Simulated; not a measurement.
## ZnS (F-43m): optical mode 1 T2, singlet against strain, fitted and tested on a withheld row

The database entry behind the starting cell differs from later determinations by our own check (about 0.1 % short), so it need not match the best structure at ambient conditions.

System: ZnS (F-43m), 1 S and 1 Zn in the cell. From the study “ZnS (F-43m) under biaxial strain in the (001) plane”.

Method: DFT LDA, scalar-relativistic, plane waves, PAW; PAW set soft_1. Settings shared by all rows: cutoff 420 eV. These are harmonic frequencies at zero temperature: anharmonic shifts, linewidths and thermal expansion are left out. The PAW files were made for PBE; the program adapts parts of them to the functional of the run, but their partial waves stay those of PBE, an approximation that was not tested in this session. Only the zone centre was solved, so an instability at another wavevector cannot show here.

Without the LO-TO term; optical modes are counted from below at rest and tracked from member to member by their patterns, and modes that stay within 0.3 cm⁻¹ of each other stand once; labels, where given, are those at rest; the edges not held and the atoms are relaxed in each cell.

Results; the value marked ? is withheld:

```csv
strain (%),"optical mode 1 T2, singlet (cm⁻¹)"
-4,?
-3,310.07
-2,303.42
-1,296.97
0,290.72
1,284.76
2,278.96
3,273.39
4,268.02
```

What optical mode 1 T2, singlet should the row at strain = -4 % hold? Fit a suitable law to the other rows.

**Law.** A mode that keeps its pattern shifts smoothly with strain, linearly at first; a cubic holds the slope and its change. In symbols, ω = c0 + c1 x + c2 x² + c3 x³, x in %, with optical mode 1 T2, singlet in cm⁻¹.

**Fit.** Least squares on 8 rows gives c0 = 290.746, c1 = -6.1091, c2 = 0.10958 and c3 = -6.3131e-4.

```csv
strain (%),computed,fit,computed − fit
-3,310.07,310.077,-0.007
-2,303.42,303.408,0.012
-1,296.97,296.965,0.005
0,290.72,290.746,-0.026
1,284.76,284.746,0.014
2,278.96,278.961,-0.001
3,273.39,273.388,0.002
4,268.02,268.022,-0.002
```

At zero strain the mode shifts by -6.11 cm⁻¹, or -2.1 %, for each percent of strain.

**Prediction.** At strain = -4 % the law predicts 316.976 cm⁻¹. The computed value is 316.91 cm⁻¹, 0.066 below the prediction (under 0.1 % of it). The row lies beyond the fitted rows, so this is an extrapolation. The miss is 5.6 times the rms residual of the fit, 0.012.

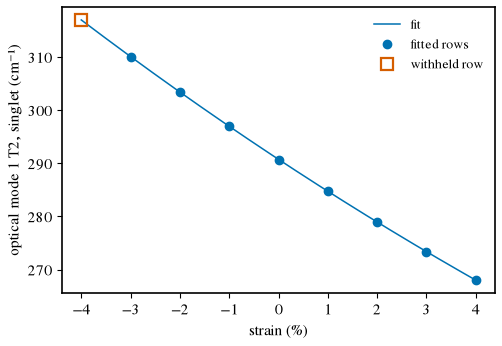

The rows, the fitted law and the withheld row.

Measured cost of this study's runs, whether or not they are used above (LDA, ZnS, 2 atoms, cutoff 420 eV), all on 4 threads of Arm Neoverse V2, shared host:

| run | k-mesh | runs | wall time |
| --- | --- | --- | --- |
| cell relaxation | 10×10×10 | 1 | 3.9 s |
| cell relaxation | 12×12×12 | 9 | 3.2 to 13 s each |
| DFPT phonons | 12×12×12 | 9 | 26 to 94 s each |

[Logs are printed without paths, hosts, clocks, repeated set-up lines and the standing remarks that a program may print on its own settings, such as how far it seeks lower states.]

[Hosts, paths, dates, database ids (printed as entryN), source tags and the programs' standing remarks are cut or masked in the printed files.]
